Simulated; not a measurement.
Single-point calculation, with input and output: NaI

The run: single-point calculation of NaI (2 atoms in the cell). Method and program: DFT r2SCAN, scalar-relativistic, plane waves, PAW, no spin polarisation.

The structure derives from an entry of the Crystallography Open Database. It belongs to a series of runs on one base structure; here: bands on a fine mesh, Fermi surface. Figures and captions count atoms from 1; the log counts them from 0 in places.

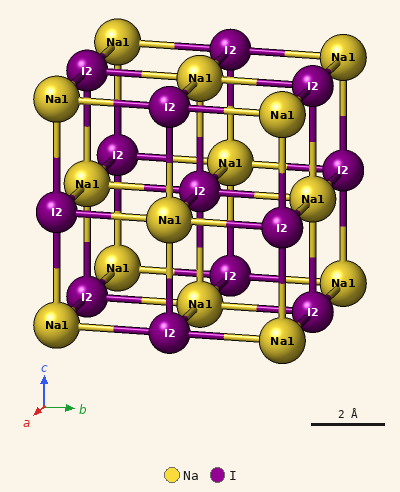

Fig. 1: The structure (ball-and-stick view of the cell 4 times as large as that of the calculation, set on its symmetry axes, seen slightly off an axis; atoms are numbered from 1 in the order of the input). An atom can appear more than once, as a periodic image. Near neighbours in the periodic cell (some may lie outside the picture): Na has 6 I at 3.24 Å; I has 6 Na at 3.24 Å.

**Input**
```yaml
crystal:
  lattice:
    - [0.0, 3.2364007687, 3.2364007687]
    - [3.2364007687, 0.0, 3.2364007687]
    - [3.2364007687, 3.2364007687, 0.0]
  atoms:
    - { symbol: Na, position: [0.0, 0.0, 0.0] }
    - { symbol: I, position: [0.5, 0.5, 0.5] }
basis:
  ecutwfc: 500
  ecutrho_ratio: 4
kpoints:
  mp_grid: { grid: [10, 10, 10] }
hamiltonian:
  xc: r2scan
scf:
  occupations: { method: gaussian, width: 0.05 }
output:
  forces: true
  stress: true
  eigenvalues: true
  eigenstates:
    nscf_kmesh: { grid: [16, 16, 16] }
    de_dk: true
    e_range: [-2.5, 6.929440938627]
  write_density: true
  write_potential: true
  elf: true
  volumetric_format: npy
```

Run on 4 threads of Arm Neoverse V1, 112 GiB of memory available, shared host.

Launched with:
```bash
dft run input.yaml --threads 4 --pin off --max-ram 9216MiB --backend cpu --events-out ev --progress --plain --runs-dir out
```

**Output**
```
Engine: dft, aarch64-unknown-linux-gnu
Pseudopotentials: kind: paw
Pseudopotential: Na, paw, valence charge 9, recommended cutoff 500 eV (meta_gga), Na.paw
Pseudopotential: I, paw, valence charge 17, recommended cutoff 500 eV (meta_gga), I.paw
Functional definition: r2SCAN
  parameter k0 = 0.174
  parameter k1 = 0.065
  parameter a1 = 4.9479
  exchange = r2scan_x(k0 = k0, k1 = k1, a1 = a1)
  correlation = r2scan_c
Crystal: 2 atoms, lattice volume = 67.798 Å³
Basis set: ecut = 500 eV, 1759 PW (Γ), exchange–correlation on 144×144×144 points (64 copies of the dense FFT grid, shifted against one another)
Bands: 17, of which v1, the nominal top of the filled ones, is band 13 counted from 1 (12 counted from 0)
Symmetry: 48 space group operations
Space group: Fm-3m (ITA 225), of the structure as read, at distance tolerance 4.1e-5 Å
k-points: 47 of 1000
Non-local potential: Na, projectors of the file, l = 0: 3, l = 1: 2, l = 2: 1
Non-local potential: I, projectors of the file, l = 0: 2, l = 1: 2, l = 2: 2, l = 3: 2
PAW form: soft (Blöchl's): semilocal exchange-correlation on the pseudo side does not see the compensation charge
PAW frozen core: Na, regenerated for the run's functional (the file was generated under x = pbe(κ = 0.804, μ = 0.2195149727645171), c = pbe(β = 0.06672455060314922))
PAW frozen core: I, regenerated for the run's functional (the file was generated under x = pbe(κ = 0.804, μ = 0.2195149727645171), c = pbe(β = 0.06672455060314922))
PAW one-centre angular grid: Na, 302 points (default); XC on 339 of its mesh's 2595 points in the sphere
PAW one-centre angular grid: I, 590 points (default); XC on 160 Gauss nodes
Initial density: superposition of atomic densities (neutral atoms: chi_scale 0, normalization atom), corrected by the library's trained network
Initial wavefunctions: pseudopotential atomic-orbital guess
Functional: x = r2scan, c = r2scan; τ floored in thin density (d = 2e-4 eV/Å³)
SCF iter   1: F=—  HF=-9019.601925 eV  |F-HF|=—  |Δ(HF+E_count)|=         —  Δρ=5.21e-3  dr2=8.93e-3  dr2_τ=5.54e-4  ethr=1.77e-3  ⟨swp⟩=5.4  Hψ=4321  notcnv=0
preconditioner: auto → none  [insulator: Δε(μ)=4.407 eV  Ē_g=11.360 eV  σ=0.050 eV  W_gap=1.00  n_scr=14 (ndim 8)  ℏωp=12.8 eV  f_vac=0.072  D(μ)=0.00/eV (n_scr^D=0)  ε∞_Penn≈2.3]
SCF iter   2: F=—  HF=-9019.604561 eV  |F-HF|=—  |Δ(HF+E_count)|=   2.64e-3  Δρ=1.09e-3  dr2=4.82e-4  dr2_τ=1.92e-4  ethr=3.43e-5  ⟨swp⟩=2.6  Hψ=2000  notcnv=0
SCF iter   3: F=—  HF=-9019.604859 eV  |F-HF|=—  |Δ(HF+E_count)|=   2.97e-4  Δρ=3.25e-4  dr2=4.44e-5  dr2_τ=5.14e-6  ethr=1.86e-6  ⟨swp⟩=2.2  Hψ=1244  notcnv=0
SCF iter   4: F=—  HF=-9019.604920 eV  |F-HF|=—  |Δ(HF+E_count)|=   6.05e-5  Δρ=9.07e-5  dr2=7.54e-6  dr2_τ=2.46e-7  ethr=1.71e-7  ⟨swp⟩=2.0  Hψ=1410  notcnv=0
SCF iter   5: F=—  HF=-9019.604921 eV  |F-HF|=—  |Δ(HF+E_count)|=   1.66e-6  Δρ=1.66e-5  dr2=1.74e-7  dr2_τ=5.89e-9  ethr=2.90e-8  ⟨swp⟩=2.0  Hψ=1363  notcnv=0
SCF iter   6: F=—  HF=-9019.604918 eV  |F-HF|=—  |Δ(HF+E_count)|=   2.97e-6  Δρ=1.61e-6  dr2=2.73e-9  dr2_τ=9.37e-11  ethr=6.67e-10  ⟨swp⟩=2.0  Hψ=1404  notcnv=0
SCF iter   7: F=—  HF=-9019.604918 eV  |F-HF|=—  |Δ(HF+E_count)|=  5.24e-10  Δρ=1.57e-7  dr2=1.31e-11  dr2_τ=4.14e-13  ethr=1.05e-11  ⟨swp⟩=2.0  Hψ=1404  notcnv=0
SCF iter   8: F=-9019.604918 eV  HF=-9019.604918 eV  |F-HF|=1.82e-12  |Δ(HF+E_count)|=  5.46e-12  Δρ=1.22e-8  dr2=5.01e-14  dr2_τ=8.80e-15  ethr=1.00e-12  ⟨swp⟩=7.0  Hψ=4217  notcnv=0
SCF 1 converged in 8 iterations: F = -9019.604918 eV  dr2 = 5.01e-14
  greatest PAW one-centre occupation: 1.000 electrons in one spin orbital (limit 2), on the Na atom at site 0 (counted from 0), in its partial waves of l = 0
```

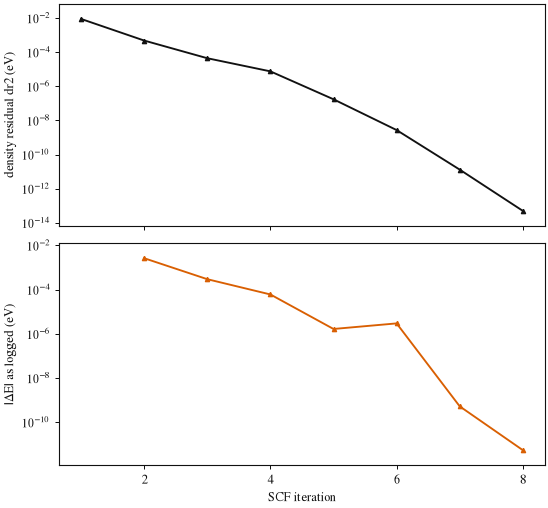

Fig. 2: Convergence of the self-consistent field: density residual dr2 and size of the energy change against the SCF iteration. The residual falls at every step.

```
NSCF: frozen V_eff on 145 k-points
SCF converged after 8 iterations
Free energy (F): -9019.604918 eV
Harris-Foulkes:  -9019.604918 eV  (|F-HF|=1.82e-12)
Internal energy: -9019.604918 eV  (E = F + TS)
E sigma→0 (E₀):  -9019.604918 eV
Fermi energy:    4.919140 eV
--- Per-component energies (eV) ---
  E_band       = -640.810941
  E_kinetic    = 309.679171
  E_local      = -3352.020928  (includes V_loc(G=0)·N_el)
  E_nonlocal   = 25.909553
  E_hartree    = 1519.930644
  E_xc         = -157.875095
  E_vxc        = -195.257835  (∫ρ·V_xc dr)
  E_paw        = -5107.425436  (= ΣΔE_a)
  E_vpaw       = -482.213602  (= ΣTr[D̂ρ^β])
  E_aug_tail   = -0.000031  (compensation charges beyond the density's cutoff)
  E_vtau       = 13.231456  (kinetic-family band-sum trace: ∫τ·v_τ [+ j·A + Jᵃ·Aᵃ] dr)
  E_ewald      = -2257.849582
  E_core_change = 0.046786  (= ΣΔE_core)
  E_smearing   = -0.000000  (= −TS)
  E_closure    = 0.000000  (closes the sum)
  Σ components = -9019.604918   (vs F -9019.604918, Δ=0.00e0)
--- Forces (eV/Å), atoms counted from 1 ---
  atom   1  Na    -0.00000000     0.00000000    -0.00000000
  atom   2  I      0.00000000    -0.00000000     0.00000000
  max |Σ_I F_I| component: 7.92e-29 eV/Å
--- Stress (GPa, compression-positive) ---
       -0.094340       0.000000      -0.000000
        0.000000      -0.094340       0.000000
       -0.000000       0.000000      -0.094340
  P = ⅓ Tr σ = -0.0943 GPa (-0.943 kbar)
--- Band table (eV; the first three rows and the last of 47) ---
  k-point 0: bands = ["-50.0337", "-41.1984", "-41.1984", "-41.1935", "-41.1935", "-41.1935", "-20.4402", "-20.4402", "-20.4402", "-8.6354", "2.7041", "2.7041", "2.7041", "7.1335", "11.2437", "11.2437", "11.2437"]
  k-point 1: bands = ["-50.0337", "-41.1984", "-41.1984", "-41.1935", "-41.1935", "-41.1935", "-20.4407", "-20.4402", "-20.4402", "-8.6057", "2.4072", "2.6740", "2.6740", "7.4742", "10.9656", "11.3592", "11.3592"]
  k-point 2: bands = ["-50.0337", "-41.1984", "-41.1984", "-41.1935", "-41.1935", "-41.1935", "-20.4420", "-20.4403", "-20.4403", "-8.5262", "1.7677", "2.5977", "2.5977", "8.1251", "10.7431", "11.4380", "11.4380"]
  k-point 46: bands = ["-50.0336", "-41.1984", "-41.1983", "-41.1935", "-41.1934", "-41.1932", "-20.4432", "-20.4425", "-20.4419", "-8.2097", "1.1075", "1.4605", "1.7933", "9.0558", "10.1383", "11.4918", "11.6744"]
--- Fermi surface from the table of eigenstates not read: on its mesh, or on one of the eight of every second point, the electrons fill whole bands (an insulator's do; a metal wants a denser output.eigenstates.nscf_kmesh) ---
```

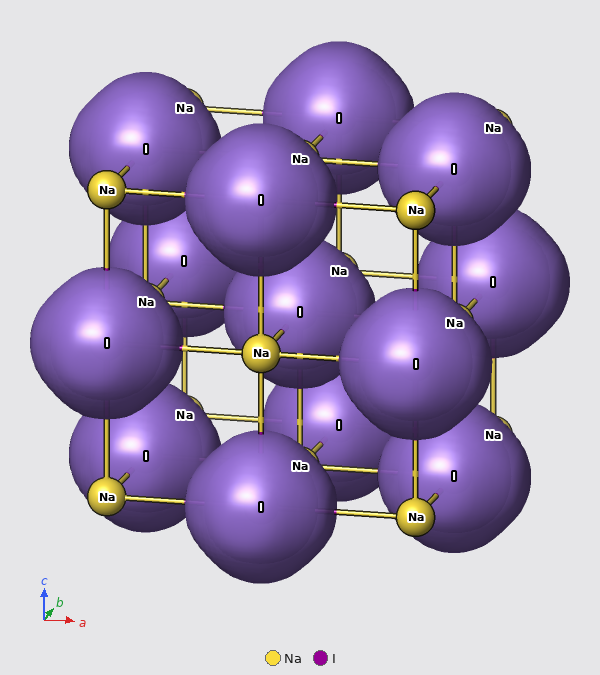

Fig. 3: Isosurface of the ELF at 0.75 (purple), seen slightly off an axis. Only the valence region is drawn (cores and ρ < 0.01 e/Å³ removed). Sticks mark near contacts. The outline is the cell set on symmetry axes. Profiles from the grid: Na–I (3.24 Å): the ELF is about 0.70 at the midpoint, which marks two separate closed shells. In a PAW calculation such maps are meaningful between the atoms, not at the nuclei.

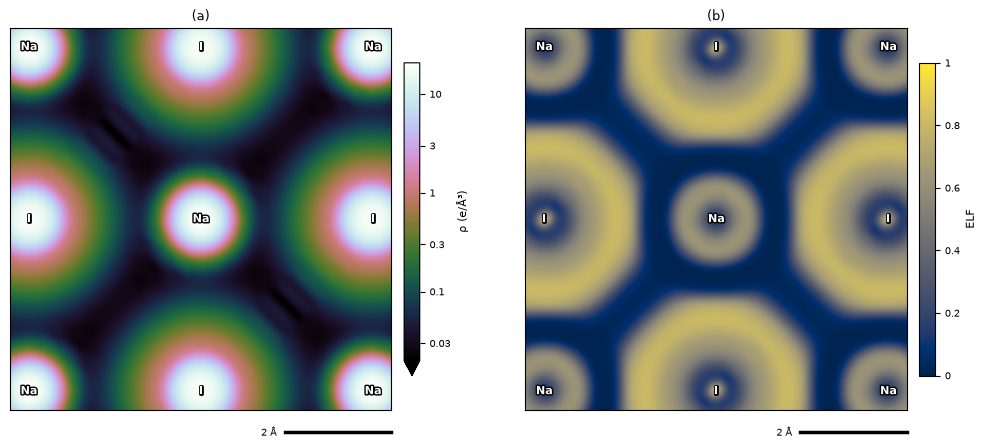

Fig. 4: (a) valence charge density (pseudo); (b) electron localisation function on the (010) plane of the conventional cell. Atoms in the plane: Na and I. Na–I (3.24 Å): the density is about 0.13 e/Å³ at the midpoint, with its minimum of 0.06 e/Å³ about 1.2 Å from Na; the ELF is about 0.70 at the midpoint, as expected for ionic bonding with no shared pair. Away from the nuclei the density in this plane falls to 0.02 e/Å³ at its lowest. The strong features right at Na lie inside the PAW spheres (semicore, d or f shells) and say nothing about bonding.

**Key numbers**

| quantity | value |
| --- | --- |
| outcome | converged |
| space group (tolerance 0.01 Å) | Fm-3m (225) |
| electrons treated | 26 |
| free energy | −9019.6049 eV |
| Fermi energy | 4.919 eV |
| gap on the k-point mesh | 4.43 eV |
| pressure | −0.09 GPa |
| largest force (length of the vector) | under 0.001 eV/Å |
| wall time | 5.9 s (CPU time 22 s) |
| peak memory | 0.59 GiB |
